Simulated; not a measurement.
# Lattice vibrations of SiC along high-symmetry lines

Moissanite 3C (SiC, space group F4̄3m, No. 216), with a = 4.329 Å. Frequencies computed with LDA by linear response on a 4 × 4 × 4 mesh of wavevectors, at the computed lattice constants. Acoustic and optical branches have colours of their own. The density of states is smoothed a little.

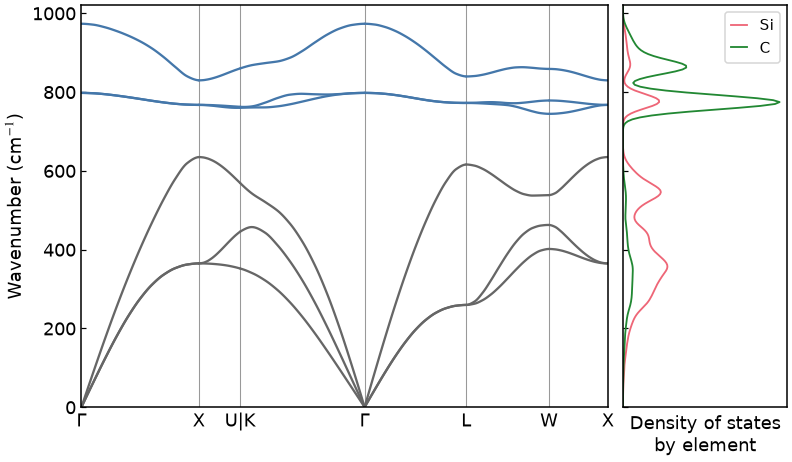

A gap from 635 to 745 cm⁻¹ parts the acoustic from the optical branches. Si has most of the kinetic energy under the gap (about 85 %), C over it (about 85 %). Half of the modes lie below 635 cm⁻¹, and the density of states is highest near 774 cm⁻¹. At 300 K the thermal energy kT corresponds to 209 cm⁻¹; the harmonic heat capacity then reaches 54 % of the classical 3R per mole of atoms. The LO–TO splitting is included. It puts the highest mode at Γ, approached from X, at 973 cm⁻¹; without it all modes there would lie at 798 cm⁻¹ or below.

Run time: 23 s on 8 threads of Intel Xeon at 2.60GHz (Ice Lake), shared host (DFPT phonons, LDA, SiC, 2 atoms, k-mesh 12×12×12, cutoff 420 eV, q-mesh 4×4×4).
